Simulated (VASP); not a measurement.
**Interstitial N in a supercell of PtSe2 (Sudovikovite)**

How easily does interstitial N form in PtSe2 (Sudovikovite)? The host is relaxed first, then a supercell is run with and without the defect. The start is a cell from a database of measured crystal structures.

Program: VASP 6.6.1. Level of theory: LDA; plane waves and PAW (Pt, Se), in the first sound run; inputs show where later runs differ. Results are calculated unless marked as measured.

The database entry behind the starting cell has ideal inner coordinates that were not refined, so it need not match the best structure at ambient conditions.

## 1. The host crystal

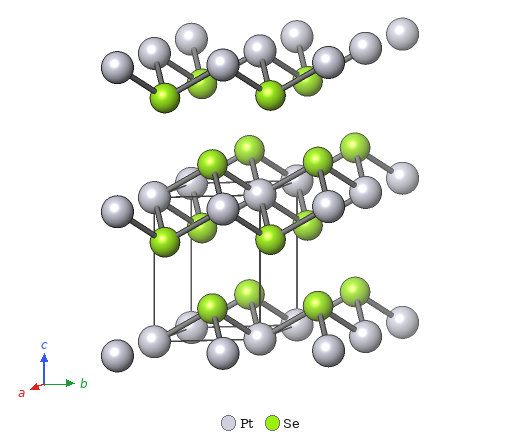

The starting structure, seen slightly off an axis (platinum light grey, selenium green). 2×2×2 cells are drawn. Bonds to atoms that aren't drawn are left out. Some periodic images of atoms are drawn too.

Structure file:

```
Pt Se
1.0
     3.72400    0.00000    0.00000
    -1.86200    3.22508    0.00000
     0.00000    0.00000    5.06200
Pt Se
1 2
Direct
  0.00000 0.00000 0.00000
  0.66667 0.33333 0.75000
  0.33333 0.66667 0.25000
```

## 2. The host at zero pressure

Cell and atoms are relaxed first, so that later runs start from this functional's own cell.

Contents of INCAR:

```
SYSTEM = PtSe2
PREC = Accurate
ENCUT = 400
EDIFF = 1E-06
NELM = 120
ISMEAR = 0
SIGMA = 0.05
LREAL = .FALSE.
ALGO = Normal
GGA = CA
NBANDS = 17
LASPH = .TRUE.
LORBIT = 11
LWAVE = .FALSE.
LCHARG = .FALSE.
KPAR = 4
IBRION = 2
NSW = 40
ISIF = 3
EDIFFG = -0.02
POTIM = 0.4
```

Contents of POSCAR:

```
PtSe2
1.0
    3.7240000000      0.0000000000      0.0000000000
   -1.8620000000      3.2250786037      0.0000000000
    0.0000000000      0.0000000000      5.0620000000
Pt Se
1 2
Direct
    0.0000000000      0.0000000000      0.0000000000
    0.6666666667      0.3333333333      0.7500000000
    0.3333333333      0.6666666667      0.2500000000
```

Contents of KPOINTS:

```
Automatic mesh
0
Gamma
6 6 4
0 0 0
```

PAW data sets: Pt and Se (LDA family, release 64).

Started as:

```console
$ mpirun -np 4 vasp_std
```

What it wrote:

```text
[banner, memory and clock lines left out]
running    4 mpi-ranks, on    1 nodes
 distrk:  each k-point on    1 cores,    4 groups
 distr:  one band on    1 cores,    1 groups

 POSCAR found type information on POSCAR PtSe
 POSCAR found :  2 types and       3 ions
 LDA part: xc-table for (Slater(with rela. corr.)+CA(PZ))
 , standard interpolation
 POSCAR, INCAR and KPOINTS ok, starting setup
 FFT: planning ... GRIDC
 FFT: planning ... GRID_SOFT
 FFT: planning ... GRID
 WAVECAR not read
 entering main loop
       N       E                     dE             d eps       ncg     rms          rms(c)
DAV:   1     0.896066381633E+02    0.89607E+02   -0.87251E+03   880   0.909E+02
DAV:   2    -0.139682155372E+02   -0.10357E+03   -0.10064E+03  1012   0.197E+02
DAV:   3    -0.178843609125E+02   -0.39161E+01   -0.38910E+01   987   0.392E+01
DAV:   4    -0.179115553358E+02   -0.27194E-01   -0.27186E-01  1008   0.360E+00
DAV:   5    -0.179118429596E+02   -0.28762E-03   -0.28762E-03  1053   0.346E-01    0.132E+01
DAV:   6    -0.173048311187E+02    0.60701E+00   -0.45336E+00   844   0.192E+01    0.796E+00
DAV:   7    -0.170912014809E+02    0.21363E+00   -0.88163E-01   839   0.930E+00    0.395E+00
DAV:   8    -0.170602198886E+02    0.30982E-01   -0.57557E-02   898   0.177E+00    0.833E-01
DAV:   9    -0.170579044390E+02    0.23154E-02   -0.56058E-03   986   0.690E-01    0.237E-01
DAV:  10    -0.170579127154E+02   -0.82764E-05   -0.78350E-04   944   0.201E-01    0.450E-02
DAV:  11    -0.170578919719E+02    0.20744E-04   -0.10037E-04   956   0.953E-02    0.195E-02
DAV:  12    -0.170578906764E+02    0.12954E-05   -0.84699E-06   900   0.230E-02    0.502E-03
DAV:  13    -0.170578906575E+02    0.18935E-07   -0.58298E-07   471   0.494E-03
   1 F= -.17057891E+02 E0= -.17056457E+02  d E =-.170579E+02
 curvature:   0.00 expect dE= 0.000E+00 dE for cont linesearch  0.000E+00
 trial: gam= 0.00000 g(F)=  0.453E-02 g(S)=  0.184E-02 ort = 0.000E+00 (trialstep = 0.100E+01)
 search vector abs. value=  0.637E-02
 bond charge predicted
       N       E                     dE             d eps       ncg     rms          rms(c)
DAV:   1    -0.170649893930E+02   -0.70987E-02   -0.31158E-01   819   0.335E+00    0.323E-01
DAV:   2    -0.170641962356E+02    0.79316E-03   -0.14706E-02   912   0.869E-01    0.134E-01
DAV:   3    -0.170638482632E+02    0.34797E-03   -0.83135E-04  1008   0.246E-01    0.700E-02
DAV:   4    -0.170637436118E+02    0.10465E-03   -0.37716E-04   865   0.138E-01    0.292E-02
DAV:   5    -0.170637403643E+02    0.32475E-05   -0.28454E-05   926   0.402E-02    0.122E-02
DAV:   6    -0.170637400238E+02    0.34041E-06   -0.31775E-06   860   0.103E-02
   2 F= -.17063740E+02 E0= -.17062370E+02  d E =-.584937E-02
[... from here on, the cycles between the ionic steps are left out ...]
   3 F= -.17073538E+02 E0= -.17072733E+02  d E =-.156478E-01
   4 F= -.17075273E+02 E0= -.17074468E+02  d E =-.173481E-02
   5 F= -.17080060E+02 E0= -.17079246E+02  d E =-.652110E-02
   6 F= -.17087540E+02 E0= -.17086702E+02  d E =-.140014E-01
   7 F= -.17092534E+02 E0= -.17091689E+02  d E =-.189956E-01
   8 F= -.17092764E+02 E0= -.17091911E+02  d E =-.192251E-01
   9 F= -.17093433E+02 E0= -.17092581E+02  d E =-.669512E-03
  10 F= -.17093895E+02 E0= -.17093043E+02  d E =-.113144E-02
  11 F= -.17093989E+02 E0= -.17093137E+02  d E =-.935277E-04
  12 F= -.17094184E+02 E0= -.17093337E+02  d E =-.288974E-03
  13 F= -.17094192E+02 E0= -.17093358E+02  d E =-.297073E-03
  14 F= -.17094252E+02 E0= -.17093410E+02  d E =-.356770E-03
 curvature:  -1.06 expect dE=-0.104E-03 dE for cont linesearch -0.127E-07
 trial: gam= 0.28031 g(F)=  0.813E-06 g(S)=  0.978E-04 ort =-0.208E-05 (trialstep = 0.644E+00)
 search vector abs. value=  0.126E-03
 bond charge predicted
       N       E                     dE             d eps       ncg     rms          rms(c)
DAV:   1    -0.170945262369E+02   -0.27415E-03   -0.47321E-03   836   0.544E-01    0.893E-02
DAV:   2    -0.170943353015E+02    0.19094E-03   -0.97386E-04   826   0.306E-01    0.535E-02
DAV:   3    -0.170942952829E+02    0.40019E-04   -0.88941E-05   858   0.935E-02    0.212E-02
DAV:   4    -0.170942871229E+02    0.81601E-05   -0.44402E-05   856   0.346E-02    0.702E-03
DAV:   5    -0.170942869381E+02    0.18477E-06   -0.13763E-06   578   0.937E-03
  15 F= -.17094287E+02 E0= -.17093449E+02  d E =-.351923E-04
 trial-energy change:   -0.000035  1 .order   -0.000032   -0.000063   -0.000001
 step:   0.6499(harm=  0.6499)  dis= 0.00013  next Energy=   -17.094284 (dE=-0.319E-04)
 reached required accuracy - stopping structural energy minimisation
```

Elapsed: 21 s, on 4 MPI ranks of Intel Xeon 6975P-C (Granite Rapids), shared host; peak memory 0.59 GiB.

Lines that name or quote the potential files are left out of all logs, and their timing lines are given in words.

Parts of OUTCAR (step 2):

```text
ion  position               nearest neighbor table
   1  0.000  0.000  0.000-   2 2.49   3 2.49   2 2.49   3 2.49   2 2.49   3 2.49
   2  0.667  0.333  0.750-   1 2.49   1 2.49   1 2.49
   3  0.333  0.667  0.250-   1 2.49   1 2.49   1 2.49

  LATTYP: Found a hexagonal cell.
 ALAT       =     3.7240000000
 C/A-ratio  =     1.3592910849

 Subroutine GETGRP returns: Found 12 space group operations
 (whereof 12 operations were pure point group operations)

The static configuration has the point symmetry D_3d.

 Found     24 irreducible k-points:

   k-points           NKPTS =     24   k-points in BZ     NKDIM =     24   number of bands    NBANDS=     17

   dimension x,y,z NGX =    24 NGY =   24 NGZ =   36
   dimension x,y,z NGXF=    48 NGYF=   48 NGZF=   72

   ENCUT  =  400.0 eV  29.40 Ry    5.42 a.u.   6.07  6.07  8.25*2*pi/ulx,y,z

   NELECT =      22.0000    total number of electrons

 k-points in reciprocal lattice and weights: Automatic mesh
   0.00000000  0.00000000  0.00000000       0.007
   0.16666667  0.00000000  0.00000000       0.042
   0.33333333 -0.00000000  0.00000000       0.042
   0.50000000 -0.00000000  0.00000000       0.021
   0.16666667  0.16666667  0.00000000       0.042
   0.33333333  0.16666667  0.00000000       0.083
   0.33333333  0.33333333  0.00000000       0.014
   0.00000000  0.00000000  0.25000000       0.014
   0.16666667  0.00000000  0.25000000       0.042
[...]
0.33333333  0.16666667  0.50000000       0.083
   0.33333333  0.33333333  0.50000000       0.014

 average (electrostatic) potential at core
       1 -68.0820       2 -58.3625       3 -58.3625

 E-fermi :   6.9852

 k-point     1 :       0.0000    0.0000    0.0000
  band No.  band energies     occupation
    ...
      6       3.0986      2.00000
      7       3.0986      2.00000
      8       4.5097      2.00000
      9       5.9839      2.00000
     10       5.9839      2.00000
     11       7.8099      0.00000
     12       8.1445      0.00000
     13       8.1445      0.00000
     14      10.2096      0.00000
     15      11.1713      0.00000
    ...

 k-point     2 :       0.1667    0.0000    0.0000
  band No.  band energies     occupation
    ...
      7       2.9112      2.00000
      8       3.8796      2.00000
      9       5.1917      2.00000
     10       5.5274      2.00000
     11       6.4044      2.00000
     12       8.5076      0.00000
     13       8.6646      0.00000
     14      11.6639      0.00000
     15      12.5075      0.00000
     16      13.8392      0.00000
    ...

 k-point     3 :       0.3333   -0.0000    0.0000
  band No.  band energies     occupation
    ...
      7       2.7928      2.00000
      8       3.3553      2.00000
      9       4.4717      2.00000
     10       4.4951      2.00000
     11       4.9565      2.00000
     12       8.1195      0.00000
     13       9.2365      0.00000
     14      11.8593      0.00000
     15      13.5218      0.00000
     16      14.4728      0.00000
    ...

  Total        0.0137142      0.0137142     -0.0124289      0.0000000      0.0000000     -0.0000000
  in kB        0.3780742      0.3780742     -0.3426394      0.0000000      0.0000000     -0.0000000
  external PRESSURE =       0.1378364 kB  Pullay stress =       0.0000000 kB

  energy-cutoff  :      400.00
  volume of cell :       58.12
      direct lattice vectors                 reciprocal lattice vectors
     3.739277487  0.000000000 -0.000000000     0.267431343  0.154401558 -0.000000000
    -1.869638744  3.238309296 -0.000000000    -0.000000000  0.308803116 -0.000000000
     0.000000000  0.000000000  4.799534156     0.000000000  0.000000000  0.208353554

 POSITION                                       TOTAL-FORCE (eV/Angst)
 -----------------------------------------------------------------------------------
     -1.86964      3.23831     -0.00000        -0.000000      0.000000     -0.000000
      1.86964      1.07944      3.53310        -0.000000     -0.000000     -0.017215
     -0.00000      2.15887      1.26643         0.000000      0.000000      0.017215
 -----------------------------------------------------------------------------------
    total drift:                                0.000000      0.000000     -0.000000

  FREE ENERGIE OF THE ION-ELECTRON SYSTEM (eV)
  ---------------------------------------------------
  free  energy   TOTEN  =       -17.0942869381 eV

  energy  without entropy=      -17.0926103689  energy(sigma->0) =      -17.09344865

 reached required accuracy - stopping structural energy minimisation

 total charge
# of ion       s       p       d       tot
------------------------------------------
    1        0.688   0.698   8.066   9.452
    2        1.493   2.224   0.075   3.791
    3        1.493   2.224   0.075   3.791
--------------------------------------------------
tot          3.673   5.145   8.216  17.034

[... 3 further parts left out ...]
```

CONTCAR:

```
PtSe2
   1.00000000000000
     3.7392774871658512    0.0000000000000000   -0.0000000000000000
    -1.8696387435829256    3.2383092956916992   -0.0000000000000000
     0.0000000000000000    0.0000000000000000    4.7995341555880033
  Pt              Se
     1     2
Direct
     0.0000000000000000    1.0000000000000000    0.0000000000000000
     0.6666666667000030    0.3333333332999970    0.7361349627711951
     0.3333333332999970    0.6666666667000030    0.2638650372288048
```

The k-mesh is coarse for a metal. The run keeps the 12 symmetry operations of its start, so it cannot find a distortion of lower symmetry.

The steps of the relaxation:

```
step  energy less that of the first step (eV)  largest force (eV/Å)  pressure (GPa)  volume (Å³)
   1                                   0.0000                0.2423           -0.08        60.80
   2                                  -0.0058                0.1792           -0.73        60.72
   3                                  -0.0156                0.0590           -2.50        60.49
   4                                  -0.0174                0.0616           -2.41        60.37
   5                                  -0.0222                0.0697           -2.20        60.02
   6                                  -0.0296                0.0906           -1.65        59.31
   7                                  -0.0346                0.1508           -0.44        57.91
   8                                  -0.0349                0.1359           -0.67        58.19
   9                                  -0.0355                0.0945           -0.42        58.16
  10                                  -0.0360                0.0202            0.05        58.11
  11                                  -0.0361                0.0167            0.02        58.12
  12                                  -0.0363                0.0069           -0.07        58.15
  13                                  -0.0363                0.0128           -0.22        58.21
  14                                  -0.0364                0.0032           -0.14        58.18
  15                                  -0.0364                0.0172            0.01        58.12
```

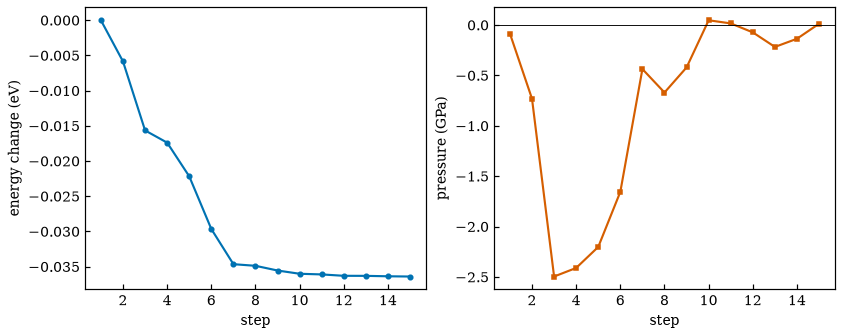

Energy and pressure along the relaxation.

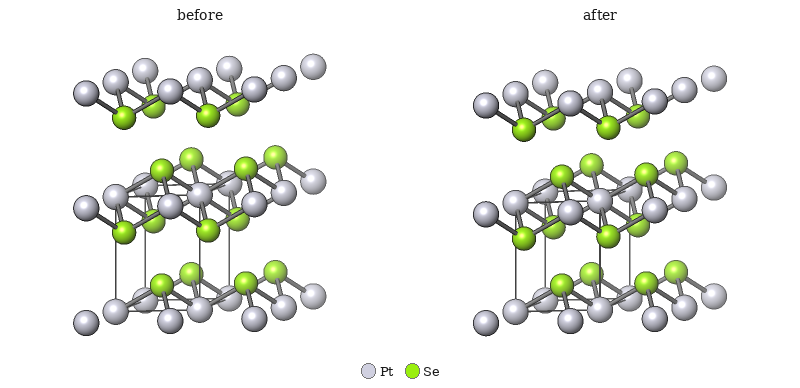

Before and after, at one scale. Bonds to atoms that aren't drawn are left out.

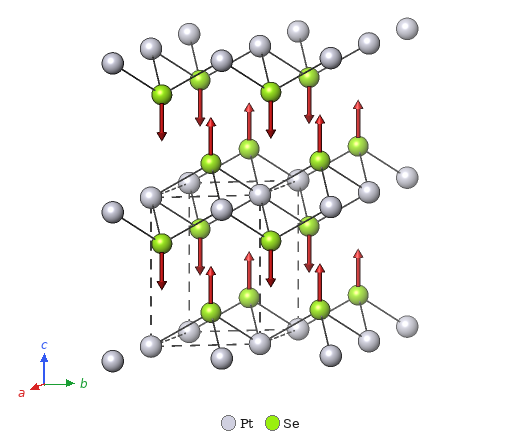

Displacements in the relaxation, exaggerated, measured against the changing cell; the longest in the cell stands for 0.07 Å. Bonds to atoms that aren't drawn are left out. 2×2×2 cells are drawn. Some periodic images of atoms are drawn too.

```
conventional cell, symmetrised  before  after  change
                         a (Å)   3.724  3.739  +0.4 %
                         b (Å)   3.724  3.739  +0.4 %
                         c (Å)   5.062  4.800  -5.2 %
              volume (Å³/atom)   20.27  19.37  -4.4 %
```

The atoms that moved most (Å, as changes of fractional coordinates times the final cell):

```
atom     dx     dy      dz  length
 Se2  0.000  0.000  -0.067   0.067
 Se3  0.000  0.000   0.067   0.067
```

Final coordinates:

```
Pt Se
1.0
     3.73928    0.00000    0.00000
    -1.86964    3.23831    0.00000
     0.00000    0.00000    4.79953
Pt Se
1 2
Direct
  0.00000 0.00000 0.00000
  0.66667 0.33333 0.73613
  0.33333 0.66667 0.26387
```

Numbers from this step:

- electronic cycles: 93
- electrons: 22
- free energy (TOTEN): -17.09 eV
- energy at zero smearing: -17.09 eV
- Fermi energy: 6.985 eV
- metallic: yes

The run ended after 15 ionic steps, 0.036 eV below its first step, once forces and stress met EDIFFG = -0.02.

An edge changed by 5 % against the database cell. In a metal the coarse mesh may share the blame.

(Part 1 of 5 ends here.)

[Lines on the potential files, build, host, timing and source positions are cut from VASP's logs without a mark.]

[Logs are printed without paths, hosts, clocks, repeated set-up lines and the standing remarks that a program may print on its own settings, such as how far it seeks lower states.]

[Hosts, paths, dates, database ids (printed as entryN), source tags and the programs' standing remarks are cut or masked in the printed files.]

[Runs that stopped without an error message from VASP are left out.]

[In band tables of VASP the shares of atoms and orbitals are scaled to a sum of 1 inside the atoms' spheres.]
